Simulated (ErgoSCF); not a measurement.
# One shape, several levels: H2O2 (hydrogen peroxide)

Wanted: a comparison of 6 runs (HF/3-21G, HF/def2-SVP, B3LYP/6-31G*, B3LYP/6-31G**, PBE0/def2-SVP, PBE0/6-311++G**) of H2O2 (hydrogen peroxide). 

The results are computed with ErgoSCF 3.8.

6 further runs of the same task are left out: 6 set aside as unsound or not needed.

**What is known from experiment.**

Hydrogen peroxide is a twisted chain in which a single O–O bond joins two hydroxyl groups turned out of a common plane. In the gas the O–O bond is 1.4518 ± 0.0006 Å long and the O–H bond 0.962 ± 0.001 Å, with an H–O–O angle of 100.0 ± 0.1° and a dihedral angle of 113.7 ± 0.2° [2]. These are equilibrium parameters, fitted to the rotational constants of HOOH, HOOD and DOOD after coupled-cluster corrections for vibration [2]. They can be compared directly with a computed minimum, though they are not wholly independent of theory.

The measured rotational constants describe the vibrating molecule. For the ground state of HOOH, A, B and C are 301730.35, 26168.41 and 25158.11 MHz, and for DOOD 165084.51, 23328.73 and 22018.50 MHz, all quoted from earlier work [2]. Vibrational averaging places them below the constants of the static equilibrium structure, so a calculation at the minimum should give larger ones.

The two hydroxyl groups can also tunnel through the trans barrier between mirror-image forms, which splits the ground state. In HOOD, studied by submillimetre and far-infrared spectroscopy in a flowing gas of mixed isotopologues at room temperature, the splitting is 173461.54 ± 0.02 MHz [2], or roughly 6 cm⁻¹. The fit includes interaction between the two sublevels and gives each its own constants: A, B and C are 212836.71, 24848.38 and 23397.99 MHz in the lower, and 212665.34, 24812.97 and 23447.92 MHz in the upper, with fit uncertainties below 0.1 MHz [2]. A static calculation has no such splitting; it appears only when the torsional motion is solved on the potential. It also depends strongly on isotope, and in HOOH is roughly twice as large.

The infrared bands belong to H₂O₂ in ices and are doubtful as frequencies of the free molecule. After electron-irradiated water ice had been warmed to 170 K and most of the water had sublimed, the residue showed the asymmetric bend at 1389 cm⁻¹, the symmetric bend at 1454 cm⁻¹ and their combination at 2848 cm⁻¹ [3]. In the crystalline water ice at 12 K the combination band lay at 2851 ± 2 cm⁻¹ and was about 45 cm⁻¹ wide [3]. Hydrogen bonding stiffens the bends, the asymmetric one most, and so puts them well above their gas-phase positions. H₂¹⁸O₂, formed at 10 K in an ice grown from acetylene, ¹⁸O₂ and hydrogen atoms, absorbed at 832 and 1384 cm⁻¹ in reflection–absorption spectra [1]; the lower band is probably the O–O stretch.

Sources

[1] "Formation of complex molecules in translucent clouds: Acetaldehyde, vinyl alcohol, ketene, and ethanol via nonenergetic processing of C2H2 ice" (2020, arXiv:2002.06971)
[2] "Accidental Interaction in the Torsional Spectrum of Singly Deuterated Hydrogen Peroxide HOOD" (2021, arXiv:2105.09186)
[3] "Formation of Hydrogen, Oxygen, and Hydrogen Peroxide in Electron Irradiated Crystalline Water Ice" (2005, arXiv:astro-ph/0511548)

This is context; the session makes no direct comparison.

**1. The structure to begin with**

H2O2: 4 atoms, total charge 0, spin state singlet. As SMILES, `OO`. The coordinates come from a PBE0-D4/def2-TZVP relaxation.

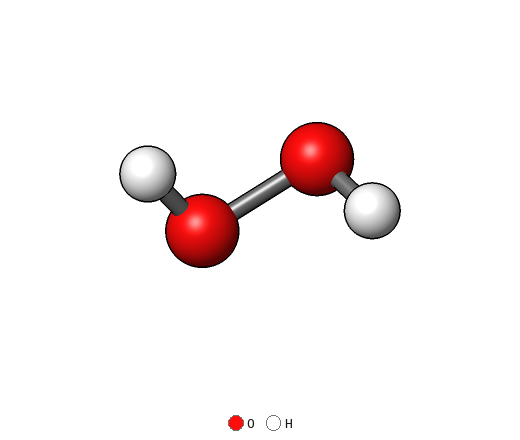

Viewed from a chosen angle; oxygen red, hydrogen white.

**2. A single-point energy at HF/3-21G (run 1)**

The input, input.ego:

```
set_nthreads(1)
molecule_inline
O     -0.91991868    -1.09811985     0.05782562
O      0.09127377     1.37647651     0.39098434
H      0.35224495    -2.11082408     0.88325799
H      0.47639996     1.83265640    -1.33206795
EOF
scf.max_number_of_iterations = 120
scf.use_diagonalization = 1
tmpdir = "."
basis = "3-21G"
scf.output_mulliken_pop = 1
run "HF"
```

The basis set 3-21G is read from a file made from the Basis Set Exchange's data (not shown).

Started as:

```sh
$ ergo input.ego
```

The log of the run:

```text
[...]
INSC SCF_general constructor, number of basis functions: 22
[...]
INSC Energy   1 =        -96.84386966917
[...]
INDE E_LUMO =          0.25598366016
[...]
INSC Energy  13 =       -149.94299536289  ( diff     -0.000000000000853 )
[...]
RESC CONVERGED after  13 iterations.
RESC FINAL ENERGY:       -149.94299536289
[...]
INSC SCF: dipole_moment_x [atomic units] =       0.75671290
INSC SCF: dipole_moment_y [atomic units] =      -0.25407817
INSC SCF: dipole_moment_z [atomic units] =      -0.40982935
[...]
```

It took 0.68 s on 1 thread of Arm Neoverse V1, shared host; peak memory 0.26 GiB.

**3. The energy at HF/def2-SVP (run 2)**

The input, input.ego:

```
set_nthreads(1)
molecule_inline
O  -0.91991868 -1.09811985 0.05782562
O  0.09127377 1.37647651 0.39098434
H  0.35224495 -2.11082408 0.88325799
H  0.47639996 1.83265640 -1.33206795
EOF
scf.max_number_of_iterations = 120
scf.use_diagonalization = 1
tmpdir = "."
basis = "def2-SVP"
scf.output_mulliken_pop = 1
run "HF"
```

The basis set def2-SVP is read from a file made from the Basis Set Exchange's data (not shown).

Started as:

```sh
$ ergo input.ego
```

The log of the run:

```text
[...]
INSC SCF_general constructor, number of basis functions: 38
[...]
INSC Energy   1 =        -61.49549525548
[...]
INDE E_LUMO =          0.18058737528
[...]
INSC Energy  14 =       -150.65095883437  ( diff     -0.000000000001819 )
[...]
RESC CONVERGED after  14 iterations.
RESC FINAL ENERGY:       -150.65095883437
[...]
INSC SCF: dipole_moment_x [atomic units] =       0.67013489
INSC SCF: dipole_moment_y [atomic units] =      -0.22501004
INSC SCF: dipole_moment_z [atomic units] =      -0.36294131
[...]
```

Run time: 2.5 s. Hardware: 1 thread of Arm Neoverse V1, shared host; peak memory 0.26 GiB.

**4. A single-point energy at B3LYP/6-31G(d) (spherical functions) (run 3)**

The input, run.inp:

```
# single point, H2O2
set_nthreads(1)
molecule_inline
O  -0.91991868 -1.09811985 0.05782562
O  0.09127377 1.37647651 0.39098434
H  0.35224495 -2.11082408 0.88325799
H  0.47639996 1.83265640 -1.33206795
EOF
scf.max_number_of_iterations = 120
tmpdir = "."
XC.sparse_mode = 0
scf.use_diagonalization = 1
scf.output_mulliken_pop = 1
XC.angint = 41
XC.radint = 1e-11
basis = "6-31G*"
run "B3LYP-G"
```

The basis set 6-31G* is read from a file made from the Basis Set Exchange's data (not shown).

Started as:

```sh
$ ergo run.inp
```

The log of the run:

```text
[...]
INDF Weighted mixed functional:
[...]
INSC Energy   1 =        -75.87418736474
[...]
INDE E_LUMO =          0.04165141802
[...]
INSC Energy  16 =       -151.52915990925  ( diff      0.000000000000455 )
[...]
RESC CONVERGED after  16 iterations.
RESC FINAL ENERGY:       -151.52915990925
[...]
INSC SCF: dipole_moment_x [atomic units] =       0.63102504
INSC SCF: dipole_moment_y [atomic units] =      -0.21188065
INSC SCF: dipole_moment_z [atomic units] =      -0.34176125
[...]
```

Wall time 3.6 s (1 thread of Arm Neoverse V1, shared host); peak memory 0.26 GiB.

Runs 4 to 5 aren't shown in full; the table further down has their settings and results.

**5. A single-point energy at PBE0/6-311++G(d,p) (run 6)**

The input, geom.xyz:

```xyz
4

O     -0.486800    -0.581100     0.030600
O      0.048300     0.728400     0.206900
H      0.186400    -1.117000     0.467400
H      0.252100     0.969800    -0.704900
```

The input, ergo.in:

```
set_nthreads("env")
molecule "geom.xyz"
charge = 0
XC.type = "HiCu"
scf.output_mulliken_pop = 1
scf.max_number_of_iterations = 80
tmpdir = "."
basis = "6-311++Gss"
scf.use_diagonalization = 1
spin_polarization = 0
run "PBE0"
```

Started as:

```sh
$ ergo ergo.in
```

The log of the run:

```text
[...]
INDF Weighted mixed functional:
[...]
INSC Energy   1 =        -69.01781293115
[...]
INDE E_LUMO =         -0.00485948205
[...]
INSC Energy  16 =       -151.43710574977  ( diff     -0.000000000000227 )
[...]
RESC CONVERGED after  16 iterations.
RESC FINAL ENERGY:       -151.43710574977
[...]
INSC SCF: dipole_moment_x [atomic units] =       0.64256208
INSC SCF: dipole_moment_y [atomic units] =      -0.21578600
INSC SCF: dipole_moment_z [atomic units] =      -0.34801582
[...]
```

Run time: 15 s. Hardware: 1 thread of Arm Neoverse V1, shared host; peak memory 0.26 GiB.

**6. The series**

```tsv
run	level	integration grid	radint	energy (Eh)	dipole moment (D)	wall time
1	HF/3-21G	–	–	-149.942995	2.28	0.68 s
2	HF/def2-SVP	–	–	-150.650959	2.02	2.5 s
3	B3LYP/6-31G* (spherical functions)	Turbo	1e-11	-151.529160	1.90	3.6 s
4	B3LYP/6-31G** (spherical functions)	Turbo	1e-11	-151.539644	1.88	3.6 s
5	PBE0/def2-SVP	Turbo	1e-11	-151.263771	1.90	4.2 s
6	PBE0/6-311++G**	HiCu	–	-151.437106	1.94	15 s
```

**7. Summary of results**

```
            quantity          value
 run 6: total energy  -151.43711 Eh
run 6: dipole moment         1.94 D
```

What this shows: The dipole moment (its size) runs from 1.88 D (B3LYP/6-31G**) to 2.28 D (HF/3-21G). The two ends differ in method and basis. Totals of different functionals can't be ranked against each other. All runs together took 30 s, the longest 15 s.
